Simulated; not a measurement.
# Ti_i (4-fold void) in TiO2 (Pbcn), charge +2

One charge state (+2) of a self-interstitial in TiO2 (Pbcn), run in a cell of 96 host atoms with 1 Ti put in.

Program: an electronic-structure code. Level of theory: plane-wave PAW DFT, r2SCAN; relaxation and single points of a defect supercell at fixed charge in a uniform background. Results are calculated unless marked as measured.

## Step 1: The structure

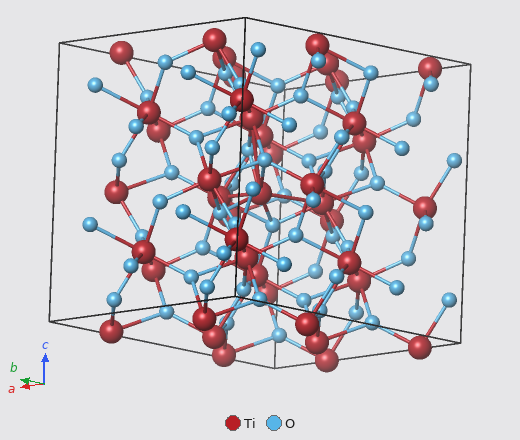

Start, viewed from a free direction; titanium red, oxygen blue. Some periodic images of atoms are drawn too.

The cell holds 97 atoms: 33 Ti and 64 O. Its edges and angles: a = 9.092 Å, b = 11.028 Å, c = 9.789 Å, α = 90.0°, β = 90.0°, γ = 90.0°. It derives from TiO2 (space group Pbcn). Nearest the centre at fractional (0.312, 0.062, 0.378): Ti97 at 0.00 Å, O23 at 1.72 Å, O31 at 1.72 Å, O9 at 1.73 Å, Ti52 at 1.73 Å, O12 at 2.29 Å, O30 at 2.38 Å, O10 at 2.44 Å. The cell carries charge +2.

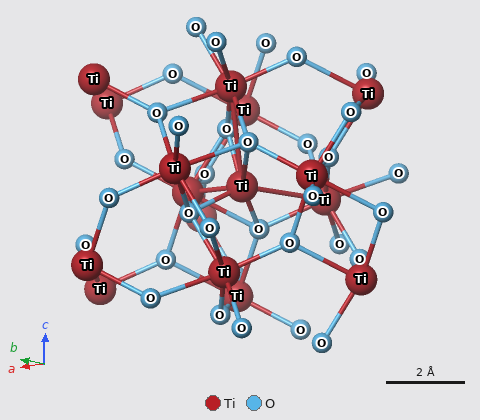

The atoms within 5 Å of the centre.

The host's dielectric constants go in as inputs: (8.12, 6.56, 7.66) for the electrons alone, (96.87, 32.60, 88.33) with the ions, computed on the host (DFPT, PBEsol, on the r2SCAN cell), and a cell off the functional's own equilibrium shifts the ionic part.

The cell's shortest repeat is 9.1 Å.

The total moment is held at 2 μB.

## Step 2: Relaxing the atoms, r2SCAN

Each atom starts 0.05 Å or so off its site in a random direction. Forces are taken at one point at (¼, ¼, ¼). The cell holds 2 electrons fewer than the neutral one, with a uniform background that keeps it neutral on the whole. The moment is locked at 2 μB to get this spin state; other moments, where tried, are runs of their own.

qp2_M2.relax/input.yaml

```yaml
crystal:
  lattice:
    - [9.09219236, 0.0, 0.0]
    - [0.0, 11.02767219, 0.0]
    - [0.0, 0.0, 9.78926936]
  atoms:
    - { symbol: Ti, position: [0.25, 0.33790918, 0.375] }
    - { symbol: Ti, position: [0.0, 0.41209082, 0.125] }
    - { symbol: Ti, position: [0.25, 0.16209082, 0.125] }
    - { symbol: Ti, position: [0.0, 0.08790918, 0.375] }
    - { symbol: O, position: [0.36443544, 0.30908056, 0.04041664] }
    - { symbol: O, position: [0.11443544, 0.44091944, 0.45958336] }
    - { symbol: O, position: [0.38556456, 0.44091944, 0.29041664] }
    - { symbol: O, position: [0.13556456, 0.30908056, 0.20958336] }
    - { symbol: O, position: [0.36443544, 0.19091944, 0.29041664] }
    - { symbol: O, position: [0.11443544, 0.05908056, 0.20958336] }
    - { symbol: O, position: [0.38556456, 0.05908056, 0.04041664] }
    - { symbol: O, position: [0.13556456, 0.19091944, 0.45958336] }
[... 2 atom lines left out ...]
    - { symbol: Ti, position: [0.25, 0.16209082, 0.625] }
[... 1 atom line left out ...]
    - { symbol: O, position: [0.36443544, 0.30908056, 0.54041664] }
[... 2 atom lines left out ...]
    - { symbol: O, position: [0.13556456, 0.30908056, 0.70958336] }
    - { symbol: O, position: [0.36443544, 0.19091944, 0.79041664] }
    - { symbol: O, position: [0.11443544, 0.05908056, 0.70958336] }
    - { symbol: O, position: [0.38556456, 0.05908056, 0.54041664] }
    - { symbol: O, position: [0.13556456, 0.19091944, 0.95958336] }
    - { symbol: Ti, position: [0.25, 0.83790918, 0.375] }
    - { symbol: Ti, position: [0.0, 0.91209082, 0.125] }
[... 2 atom lines left out ...]
    - { symbol: O, position: [0.36443544, 0.80908056, 0.04041664] }
    - { symbol: O, position: [0.11443544, 0.94091944, 0.45958336] }
    - { symbol: O, position: [0.38556456, 0.94091944, 0.29041664] }
    - { symbol: O, position: [0.13556456, 0.80908056, 0.20958336] }
    - { symbol: O, position: [0.36443544, 0.69091944, 0.29041664] }
[... 2 atom lines left out ...]
    - { symbol: O, position: [0.13556456, 0.69091944, 0.45958336] }
[... 1 atom line left out ...]
    - { symbol: Ti, position: [0.0, 0.91209082, 0.625] }
[... 2 atom lines left out ...]
    - { symbol: O, position: [0.36443544, 0.80908056, 0.54041664] }
    - { symbol: O, position: [0.11443544, 0.94091944, 0.95958336] }
    - { symbol: O, position: [0.38556456, 0.94091944, 0.79041664] }
    - { symbol: O, position: [0.13556456, 0.80908056, 0.70958336] }
[... 7 atom lines left out ...]
    - { symbol: Ti, position: [0.5, 0.08790918, 0.375] }
[... 3 atom lines left out ...]
    - { symbol: O, position: [0.63556456, 0.30908056, 0.20958336] }
    - { symbol: O, position: [0.86443544, 0.19091944, 0.29041664] }
    - { symbol: O, position: [0.61443544, 0.05908056, 0.20958336] }
[... 1 atom line left out ...]
    - { symbol: O, position: [0.63556456, 0.19091944, 0.45958336] }
[... 9 atom lines left out ...]
    - { symbol: O, position: [0.61443544, 0.05908056, 0.70958336] }
    - { symbol: O, position: [0.88556456, 0.05908056, 0.54041664] }
[... 1 atom line left out ...]
    - { symbol: Ti, position: [0.75, 0.83790918, 0.375] }
    - { symbol: Ti, position: [0.5, 0.91209082, 0.125] }
[... 3 atom lines left out ...]
    - { symbol: O, position: [0.61443544, 0.94091944, 0.45958336] }
    - { symbol: O, position: [0.88556456, 0.94091944, 0.29041664] }
    - { symbol: O, position: [0.63556456, 0.80908056, 0.20958336] }
[... 5 atom lines left out ...]
    - { symbol: Ti, position: [0.5, 0.91209082, 0.625] }
[... 10 atom lines left out ...]
    - { symbol: Ti, position: [0.312369, 0.062218, 0.378465] }
  host:
    repeats: [2, 2, 2]
    atoms:
      - { symbol: Ti, position: [0.5, 0.67581836, 0.75] }
      - { symbol: Ti, position: [0.0, 0.82418164, 0.25] }
      # ... 10 more atoms of the perfect host
total_charge: 2
basis:
  ecutwfc: 500
  xc_grid: 2
hamiltonian:
  xc: r2scan
  pseudopotentials: { kind: paw, paw: { folder: soft_1 } }
kpoints:
  mp_grid: { grid: [1, 1, 1], shift: [0.25, 0.25, 0.25] }
magnetization:
  spin_polarized: true
  initial_magnetization: 2
  spin_locking: { lock_magnetization: hard }
scf:
  occupations: { method: fixed }
  max_iter: 60
output:
  forces: true
  charged_corrections:
    epsilon: [8.12, 6.56, 7.66]
    static_epsilon: [96.87, 32.6, 88.33]
    defect_position: [0.312369, 0.062218, 0.378465]
relax:
  f_tol: 0.02
  max_steps: 80
  random_displacement: { amplitude: 0.05, seed: 9605 }
checkpoint:
  write: "../qp2_M2.relax.run"
  compress: false
  write_wavefunctions: true
  write_every: 100000
```

Launch:

```sh
$ dft run input.yaml --threads 5 --pin off --max-ram 37683MiB --backend cuda --events-out ev --progress --plain --runs-dir out
```

Numbers of over 12 decimals in the logs are rounded to 6 here.

Log:

```text
[... repeated set-up lines and file paths are left out, and long positions are rounded to six places ...]
Warning: This run holds its total moment fixed (magnetization.spin_locking.lock_magnetization: hard) and mixes its density by anderson or broyden (scf.mixing.algorithm, typed or taken by auto). [...]
Engine: dft, x86_64-unknown-linux-gnu
Pseudopotentials: kind: paw
Pseudopotential: Ti, paw, valence charge 12, recommended cutoff 500 eV (meta_gga), soft_1/Ti.paw
Pseudopotential: O, paw, valence charge 6, recommended cutoff 500 eV (meta_gga), soft_1/O.paw
Functional definition: r2SCAN
  parameter k0 = 0.174
  parameter k1 = 0.065
  parameter a1 = 4.9479
  exchange = r2scan_x(k0 = k0, k1 = k1, a1 = a1)
  correlation = r2scan_c
device memory: the entry about to start is reckoned to put 9.2 GiB on a device that reports 73.5 GiB free
GPU FFT provider: cuFFT
GPU libraries: cuBLAS 13.8.2, cuFFT 12.4.0, cuSOLVER 12.3.4
Crystal: 97 atoms, lattice volume = 981.528 Å³
Basis set: ecut = 500 eV, 24899 PW (Γ), exchange–correlation on 144×162×144 points (8 copies of the dense FFT grid, shifted against one another)
Bands: 487, of which v1, the nominal top of the filled ones, is band 389 counted from 1 (388 counted from 0)
Symmetry: 1 space group operations
k-points: 1
Non-local potential: Ti, projectors of the file, l = 0: 3, l = 1: 2, l = 2: 3, l = 3: 1
Non-local potential: O, projectors of the file, l = 0: 2, l = 1: 2, l = 2: 1
PAW form: soft (Blöchl's): semilocal exchange-correlation on the pseudo side does not see the compensation charge
PAW frozen core: Ti, regenerated for the run's functional (the file was generated under x = pbe(κ = 0.804, μ = 0.219515), c = pbe(β = 0.066725))
PAW frozen core: O, regenerated for the run's functional (the file was generated under x = pbe(κ = 0.804, μ = 0.219515), c = pbe(β = 0.066725))
PAW one-centre angular grid: Ti, 590 points (default); XC on 160 Gauss nodes
PAW one-centre angular grid: O, 302 points (default); XC on 160 Gauss nodes
Initial density: superposition of atomic densities (chi_scale 0.1, normalization cell, long waves kept (reshape's long-wave potential 0.42 eV rms))
Starting moments: Σ|m| = 2 μB on 97 of 97 sites
Initial wavefunctions: pseudopotential atomic-orbital guess
GPU buffer pool allocated for 419904 grid points (all kernels)
GPU transforms: local potential and band sums: pruned to the plane-wave sphere, on 72×81×72
Functional: x = r2scan, c = r2scan; τ floored in thin density (d = 2e-4 eV/Å³)
SCF iter   1: F=—  HF=-119214.784784 eV  |F-HF|=—  |Δ(HF+E_count)|=         —  Δρ=5.77e-2 (↑5.72e-2 ↓5.77e-2)  dr2=2.95e2  dr2_τ=3.50e0  dr2_m=2.09e-1  M=2.000 μB ∫|m|=2.083 μB  β_m=1.20  ethr=3.10e-3  ⟨swp⟩=4.0  Hψ=2636  notcnv=0  defer=190
preconditioner: auto → Resta (q_TF=auto, 2.625 Å⁻¹)  ε∞=7.3  [insulator: Δε(μ)=0.022 eV  Ē_g=10.674 eV  n_scr=286 (ndim 8)  ℏωp=26.9 eV  f_vac=0.000  ε∞_Penn≈7.3]
spin=Collinear: Resta preconditioning applied to the charge; magnetization (m = ρ↑ − ρ↓) channel mixes plain (no charge-response kernel on spin).
SCF iter   2: F=—  HF=-119195.004524 eV  |F-HF|=—  |Δ(HF+E_count)|=    1.98e1  Δρ=3.06e-2 (↑2.68e-2 ↓3.06e-2)  dr2=2.65e1  dr2_τ=9.86e-1  dr2_m=7.82e-1  M=2.000 μB ∫|m|=2.621 μB  β_m=1.20  ethr=3.10e-3  ⟨swp⟩=4.0  Hψ=1837  notcnv=0  defer=190  κ⁻¹=1.0e0(r=1)
SCF iter   3: F=—  HF=-119196.624488 eV  |F-HF|=—  |Δ(HF+E_count)|=    1.62e0  Δρ=1.84e-2 (↑1.82e-2 ↓1.84e-2)  dr2=1.10e1  dr2_τ=1.61e-1  dr2_m=1.58e-2  M=2.000 μB ∫|m|=2.302 μB  β_m=1.20  ethr=3.10e-3  ⟨swp⟩=2.0  Hψ=1793  notcnv=0  defer=188  κ⁻¹=2.4e-2(r=2)
SCF iter   4: F=—  HF=-119197.822755 eV  |F-HF|=—  |Δ(HF+E_count)|=    1.20e0  Δρ=1.12e-2 (↑1.11e-2 ↓1.12e-2)  dr2=3.84e0  dr2_τ=5.52e-2  dr2_m=6.40e-3  M=2.000 μB ∫|m|=2.122 μB  β_m=1.20  ethr=1.42e-3  ⟨swp⟩=2.0  Hψ=1760  notcnv=0  defer=188  κ⁻¹=3.5e-3(r=3)
SCF iter   5: F=—  HF=-119198.234299 eV  |F-HF|=—  |Δ(HF+E_count)|=   4.12e-1  Δρ=5.08e-3 (↑4.91e-3 ↓5.08e-3)  dr2=6.96e-1  dr2_τ=1.23e-2  dr2_m=1.20e-2  M=2.000 μB ∫|m|=2.113 μB  β_m=1.20  ethr=4.93e-4  ⟨swp⟩=3.0  Hψ=1542  notcnv=0  defer=191  κ⁻¹=1.3e-3(r=4)
SCF iter   6: F=—  HF=-119198.311965 eV  |F-HF|=—  |Δ(HF+E_count)|=   7.77e-2  Δρ=2.11e-3 (↑2.11e-3 ↓2.06e-3)  dr2=1.24e-1  dr2_τ=2.43e-3  dr2_m=9.79e-4  M=2.000 μB ∫|m|=2.113 μB  β_m=1.20  ethr=8.95e-5  ⟨swp⟩=2.0  Hψ=1827  notcnv=0  defer=189  κ⁻¹=2.0e-4(r=5)
SCF iter   7: F=—  HF=-119198.333001 eV  |F-HF|=—  |Δ(HF+E_count)|=   2.10e-2  Δρ=1.24e-3 (↑1.21e-3 ↓1.24e-3)  dr2=4.58e-2  dr2_τ=9.17e-4  dr2_m=3.87e-4  M=2.000 μB ∫|m|=2.113 μB  β_m=1.20  ethr=1.59e-5  ⟨swp⟩=3.0  Hψ=1445  notcnv=0  defer=192  κ⁻¹=7.1e-5(r=6)
SCF iter   8: F=—  HF=-119198.348714 eV  |F-HF|=—  |Δ(HF+E_count)|=   1.57e-2  Δρ=5.80e-4 (↑5.70e-4 ↓5.80e-4)  dr2=9.73e-3  dr2_τ=1.89e-4  dr2_m=6.02e-5  M=2.000 μB ∫|m|=2.114 μB  β_m=1.20  ethr=5.89e-6  ⟨swp⟩=3.0  Hψ=1574  notcnv=0  defer=192  κ⁻¹=1.1e-5(r=7)
SCF iter   9: F=—  HF=-119198.349900 eV  |F-HF|=—  |Δ(HF+E_count)|=   1.19e-3  Δρ=3.48e-4 (↑3.48e-4 ↓3.44e-4)  dr2=3.00e-3  dr2_τ=6.63e-5  dr2_m=2.38e-5  M=2.000 μB ∫|m|=2.114 μB  β_m=1.20  ethr=1.25e-6  ⟨swp⟩=2.0  Hψ=1756  notcnv=0  defer=192  κ⁻¹=3.9e-6(r=8)
SCF iter  10: F=—  HF=-119198.350477 eV  |F-HF|=—  |Δ(HF+E_count)|=   5.76e-4  Δρ=1.82e-4 (↑1.78e-4 ↓1.82e-4)  dr2=9.08e-4  dr2_τ=1.58e-5  dr2_m=3.09e-6  M=2.000 μB ∫|m|=2.114 μB  β_m=1.20  ethr=3.86e-7  ⟨swp⟩=2.0  Hψ=1568  notcnv=0  defer=192  κ⁻¹=2.9e-5(r=8)
SCF iter  11: F=—  HF=-119198.350620 eV  |F-HF|=—  |Δ(HF+E_count)|=   1.44e-4  Δρ=7.13e-5 (↑6.96e-5 ↓7.13e-5)  dr2=1.25e-4  dr2_τ=2.96e-6  dr2_m=1.77e-6  M=2.000 μB ∫|m|=2.113 μB  β_m=1.20  ethr=1.17e-7  ⟨swp⟩=2.0  Hψ=1567  notcnv=0  defer=192  κ⁻¹=1.2e-5(r=8)
SCF iter  12: F=—  HF=-119198.350659 eV  |F-HF|=—  |Δ(HF+E_count)|=   3.83e-5  Δρ=3.99e-5 (↑3.99e-5 ↓3.98e-5)  dr2=3.45e-5  dr2_τ=8.98e-7  dr2_m=2.57e-7  M=2.000 μB ∫|m|=2.113 μB  β_m=1.20  ethr=1.61e-8  ⟨swp⟩=2.0  Hψ=1380  notcnv=0  defer=192  κ⁻¹=1.1e-5(r=8)
SCF iter  13: F=-119198.350678 eV  HF=-119198.350674 eV  |F-HF|=3.81e-6  |Δ(HF+E_count)|=   1.54e-5  Δρ=2.00e-5 (↑1.96e-5 ↓2.00e-5)  dr2=7.86e-6  dr2_τ=2.19e-7  dr2_m=9.24e-8  M=2.000 μB ∫|m|=2.112 μB  ethr=1.29e-9  ⟨swp⟩=3.5  Hψ=2731  notcnv=0
SCF 1 converged in 13 iterations: F = -119198.350678 eV  dr2 = 7.86e-6
  greatest PAW one-centre occupation: 1.005 electrons in one spin orbital (limit 2), on the Ti atom at site 96 (counted from 0), in its partial waves of l = 1
[...]
SCF iter   4: F=—  HF=-119210.891390 eV  |F-HF|=—  |Δ(HF+E_count)|=   2.62e-5  Δρ=3.43e-5 (↑3.33e-5 ↓3.43e-5)  dr2=2.86e-5  dr2_τ=6.10e-7  dr2_m=1.25e-7  M=2.000 μB ∫|m|=2.284 μB  β_m=1.20  ethr=1.76e-8  ⟨swp⟩=2.5  Hψ=1526  notcnv=0  defer=168  κ⁻¹=3.1e-3(r=3)
SCF iter   5: F=—  HF=-119210.898402 eV  |F-HF|=—  |Δ(HF+E_count)|=   7.01e-3  Δρ=1.25e-5 (↑1.25e-5 ↓1.18e-5)  dr2=4.66e-6  dr2_τ=8.74e-8  dr2_m=3.92e-8  M=2.000 μB ∫|m|=2.285 μB  β_m=1.20  ethr=3.67e-9  ⟨swp⟩=2.0  Hψ=1525  notcnv=0  defer=168  κ⁻¹=4.9e-4(r=4)
SCF iter   6: F=—  HF=-119210.898402 eV  |F-HF|=—  |Δ(HF+E_count)|=   5.40e-7  Δρ=7.59e-6 (↑7.59e-6 ↓7.49e-6)  dr2=1.30e-6  dr2_τ=3.17e-8  dr2_m=2.22e-8  M=2.000 μB ∫|m|=2.285 μB  β_m=1.20  ethr=5.99e-10  ⟨swp⟩=2.5  Hψ=1514  notcnv=0  defer=168  κ⁻¹=2.1e-4(r=5)
SCF iter   7: F=—  HF=-119210.898402 eV  |F-HF|=—  |Δ(HF+E_count)|=   3.04e-7  Δρ=4.79e-6 (↑4.79e-6 ↓4.66e-6)  dr2=4.70e-7  dr2_τ=1.20e-8  dr2_m=3.80e-9  M=2.000 μB ∫|m|=2.285 μB  β_m=1.20  ethr=1.67e-10  ⟨swp⟩=2.0  Hψ=1511  notcnv=0  defer=168  κ⁻¹=4.7e-5(r=6)
SCF iter   8: F=—  HF=-119210.898403 eV  |F-HF|=—  |Δ(HF+E_count)|=   1.23e-7  Δρ=2.48e-6 (↑2.48e-6 ↓2.42e-6)  dr2=1.20e-7  dr2_τ=3.57e-9  dr2_m=2.04e-9  M=2.000 μB ∫|m|=2.285 μB  β_m=1.20  ethr=6.04e-11  ⟨swp⟩=2.0  Hψ=1525  notcnv=0  defer=168  κ⁻¹=1.6e-5(r=7)
SCF iter   9: F=-119210.898403 eV  HF=-119210.898403 eV  |F-HF|=4.22e-9  |Δ(HF+E_count)|=   4.85e-8  Δρ=1.02e-6 (↑1.02e-6 ↓9.97e-7)  dr2=2.86e-8  dr2_τ=6.37e-10  dr2_m=2.37e-10  M=2.000 μB ∫|m|=2.285 μB  ethr=1.29e-11  ⟨swp⟩=4.0  Hψ=2482  notcnv=0
SCF 8 converged in 9 iterations: F = -119210.898403 eV  dr2 = 2.86e-8
relax step   8: F+E_penalty+E_count = -119210.89840261 eV  Δ(F+E_penalty+E_count) = -1.232e-3 eV  max|allowed force component| = 1.108e-2 eV/Å  Δτ_max = 0.0040 Å  (9 SCF iters, accepted)
NSCF: frozen V_eff on 1 k-points
the band table was solved once a step of the walk had ended and its energy, with any forces and stress, was formed, with the checks that follow a solve (4652 applications of the Hamiltonian). They found nothing against the state; [...]
iter 1 solved again at ethr=3.71e-12 eV; its pass at ethr=3.10e-3 eV (dr2=2.89e-8 eV) is discarded
SCF iter   1: F=—  HF=-119210.898403 eV  |F-HF|=—  |Δ(HF+E_count)|=         —  Δρ=1.02e-6 (↑1.02e-6 ↓9.97e-7)  dr2=2.86e-8  dr2_τ=6.37e-10  dr2_m=2.36e-10  M=2.000 μB ∫|m|=2.285 μB  β_m=1.20  ethr=3.71e-12  ⟨swp⟩=2.0  Hψ=3486  notcnv=0
SCF iter   2: F=-119210.898403 eV  HF=-119210.898403 eV  |F-HF|=4.85e-9  |Δ(HF+E_count)|=   4.92e-9  Δρ=7.41e-7 (↑7.35e-7 ↓7.41e-7)  dr2=1.57e-8  dr2_τ=3.23e-10  dr2_m=4.14e-11  M=2.000 μB ∫|m|=2.285 μB  ethr=3.67e-12  ⟨swp⟩=2.5  Hψ=1715  notcnv=0
SCF 9 converged in 2 iterations: F = -119210.898403 eV  dr2 = 1.57e-8
NSCF: frozen V_eff on 1 k-points
the band table was solved once a step of the walk had ended and its energy, with any forces and stress, was formed, with the checks that follow a solve (3609 applications of the Hamiltonian). They found nothing against the state; [...]
SCF converged after 2 iterations
Stability not checked: this state was not tested for a lower state beside it, because the mixer in use, unlike msr1, does not test its closes by its own steps (another_mixer; see scf.mixing.algorithm and scf.lower_state_search)
Magnetization: 2.0000 μB (390.0000 up, 388.0000 down)
Absolute magnetization: 2.2876 μB (∫|ρ↑−ρ↓|, with the PAW one-centre terms)
Spin contamination: 0.0084 ħ² per cell (⟨S²⟩ above its minimum at these occupations)
Per-site moments (μB) at R_I (Å): [(0.018128, 0.762585), (0.00454736, 0.768268), (0.104476, 0.773418), [... 94 left out ...]
Free energy (F): -119210.898403 eV
Harris-Foulkes:  -119210.898403 eV  (|F-HF|=4.85e-9)
Internal energy: -119210.898403 eV  (E = F + TS)
E sigma→0 (E₀):  -119210.898403 eV
Fermi energy:    11.590747 (↑ 11.590747, ↓ 8.714493) eV
--- Per-component energies (eV) ---
  E_band       = -6848.523639
  E_kinetic    = 20074.492312
  E_local      = -50092.219633  (includes V_loc(G=0)·N_el)
  E_nonlocal   = 5148.616201
  E_hartree    = 18905.038221
  E_xc         = -8291.221939
  E_vxc        = -11911.951306  (∫ρ·V_xc dr)
  E_paw        = -45120.244340  (= ΣΔE_a)
  E_vpaw       = -8638.662313  (= ΣTr[D̂ρ^β])
  E_aug_tail   = 0.016595  (compensation charges beyond the density's cutoff)
  E_vtau       = 761.108146  (kinetic-family band-sum trace: ∫τ·v_τ [+ j·A + Jᵃ·Aᵃ] dr)
  E_ewald      = -59824.967528
  E_core_change = -10.408292  (= ΣΔE_core)
  E_smearing   = -0.000000  (= −TS)
  E_closure    = 0.000000  (closes the sum)
  E_deformation_potential = 39.084412  (in the stress; not in F)
  Σ components = -119210.898403   (vs F -119210.898403, Δ=0.00e0)
--- Forces (eV/Å), atoms counted from 1 ---
  atom   1  Ti     0.00137685     0.00515761     0.00569189
  atom   2  Ti     0.00073161     0.00279076    -0.00557957
  [... 6 atoms left out ...]
  atom   9  O     -0.00400137    -0.00306576    -0.00203788
  atom  10  O      0.00450166    -0.00017324     0.00170769
  [... 1 atom left out ...]
  atom  12  O      0.00168193    -0.00002859     0.00125512
  [... 2 atoms left out ...]
  atom  15  Ti    -0.00629653    -0.00561152    -0.00902057
  [... 7 atoms left out ...]
  atom  23  O      0.00328116    -0.00265681     0.00142255
  [... 1 atom left out ...]
  atom  25  Ti     0.00220072     0.00226148    -0.00397354
  [... 4 atoms left out ...]
  atom  30  O      0.00503962     0.00047021    -0.00133137
  atom  31  O     -0.00235977    -0.00078060     0.00088203
  [... 20 atoms left out ...]
  atom  52  Ti     0.00008302     0.00039776     0.00087136
  [... 44 atoms left out ...]
  atom  97  Ti    -0.00668283     0.00098614     0.00800246
  max |Σ_I F_I| component: 4.95e-3 eV/Å
--- Charged-cell corrections in eV (Makov–Payne, q = +2.000 e, ε = [96.870, 32.600, 88.330]) ---
  F (periodic)     = -119210.898403  (uncorrected; the corrections below are reported, never added to it)
  E_corr1          = +0.101681  (monopole, q²α_M/2ε̄L, of the cell on which ε is isotropic)
  F Makov-Payne    = -119210.796722  (F + E_corr1; no measured alignment; for a localised charge, not one spread in a band: unchecked)
  no potential alignment in this run, which stands beside a crystal: run the host's input off dft write-host-input, and read the two finished runs by dft place-levels (neither reads a slab, a wire or a sheet, whose cell leaves a vacuum)
--- Band table (eV) ---
  k-point 0 ↑: bands = ["-49.7755", "-49.6968", "-49.6930", "-49.6880", [... 479 left out ...] "13.8917", "13.9619", "14.0125", "14.1159"]
  k-point 0 ↓: bands = ["-49.7502", "-49.6821", "-49.6780", "-49.6723", [... 479 left out ...] "13.9779", "14.0434", "14.4715", "14.5438"]
--- Relaxed structure (8 steps of the walk, 8 accepted, 0 SCFs on fresh bases) ---
  F+E_penalty+E_count = -119210.89840261 eV   max|allowed force component| = 1.108e-2 eV/Å
  atoms:
    - { symbol: Ti, position: [0.250369, 0.340034, 0.374670] }
    - { symbol: Ti, position: [0.003000, 0.413323, 0.125243] }
    [... 6 atoms left out ...]
    - { symbol: O, position: [0.366261, 0.184807, 0.292465] }
    - { symbol: O, position: [0.117397, 0.062449, 0.215776] }
    [... 1 atom left out ...]
    - { symbol: O, position: [0.134544, 0.184623, 0.457018] }
    [... 2 atoms left out ...]
    - { symbol: Ti, position: [0.248037, 0.170248, 0.635883] }
    [... 7 atoms left out ...]
    - { symbol: O, position: [0.383115, 0.062521, 0.533976] }
    [... 1 atom left out ...]
    - { symbol: Ti, position: [0.250217, 0.810352, 0.374856] }
    [... 4 atoms left out ...]
    - { symbol: O, position: [0.114330, 0.939701, 0.460267] }
    - { symbol: O, position: [0.386422, 0.939677, 0.289118] }
    [... 20 atoms left out ...]
    - { symbol: Ti, position: [0.534982, 0.085853, 0.371938] }
    [... 44 atoms left out ...]
    - { symbol: Ti, position: [0.250494, 0.050888, 0.374591] }
```

It took 22 s on 1 × NVIDIA H100 80GB HBM3 with 5 threads of AMD EPYC 7R13 (Zen 3), shared host; peak memory 3 GiB; 45 s of CPU time.

[end of part 1 of 2]

[Logs are printed without paths, hosts, clocks, repeated set-up lines and the standing remarks that a program may print on its own settings, such as how far it seeks lower states.]

[Hosts, paths, dates, database ids (printed as entryN), source tags and the programs' standing remarks are cut or masked in the printed files.]

[A defect's name tells the site on which it was built; relaxed atoms can leave that site.]

[For some hosts the program warned that the k-mesh of the response run may be too coarse for force constants and the static dielectric constant; such warnings are not shown here.]
